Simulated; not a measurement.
# The crystal structure of Cs₂CdBr₄

Cs₂CdBr₄ (space group P2₁/c, No. 14), with a = 7.776 Å, b = 10.084 Å, c = 15.939 Å and β = 117.4°. This is the relaxed structure, by PBEsol.

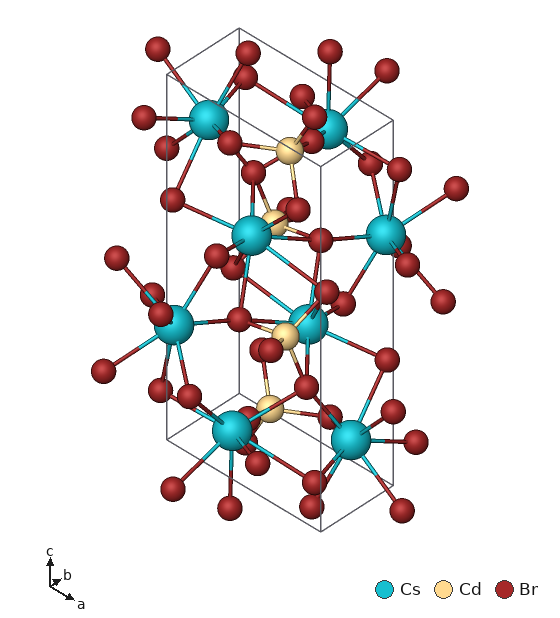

Thin lines mark the conventional cell. Atoms beyond the cell are drawn where they complete the neighbours of those inside.

Around each Cs lie eight Br, 3.57–4.16 Å away. Each Cd has four Br neighbours, 2.56–2.60 Å away, at the corners of a tetrahedron. No two CdBr₄ tetrahedra have an atom in common. The bonds link all atoms into one three-dimensional net.

With 4 formula units in a cell of 1110.1 Å³ the density is 4.18 g/cm³. The run says nothing on whether this crystal structure is the stable one.

The run (cell relaxation, PBEsol, Cs2CdBr4, 28 atoms, k-mesh 4×3×2, cutoff 420 eV) took 4.4 min on 4 threads of Arm Neoverse V2, shared host.
